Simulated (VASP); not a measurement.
Consider Ca.

```yaml
crystal:
  lattice:
    - [4.48000, 0.00000, 0.00000]
    - [0.00000, 4.48000, 0.00000]
    - [0.00000, 0.00000, 4.48000]
  atoms:
    - { symbol: Ca, position: [0.00000, 0.00000, 0.00000] }
    - { symbol: Ca, position: [0.50000, 0.50000, 0.50000] }
```

Space group Im-3m; computed pressure about −2 GPa in this cell.

Theory: VASP Kohn-Sham DFT of a periodic cell, LDA, VASP PAW LDA potentials, recommended (VASP 6.6.1).

> What will maps of the valence pseudo-density and electron localisation function show?

Ca–Ca (3.88 Å): the density is about 0.05 e/Å³ at the midpoint; the ELF is about 0.30 at the midpoint; no localised pair shows between them.

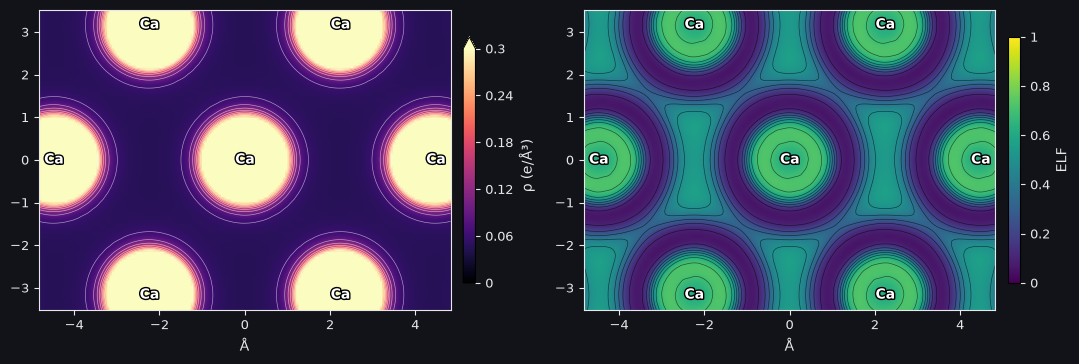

Computed valence pseudo-density and electron localisation function on the (11̄0) plane of the conventional cell, in this order. 

The density is the valence pseudo-density of a PAW calculation; it isn't the true density close to the nuclei.

Run time: the LDA single point behind this took 29 s of wall time on one MPI rank of Intel Xeon 6975P-C (Granite Rapids). The command was `mpirun -np 1 vasp_std > vasp.out`. The host was shared with other jobs.
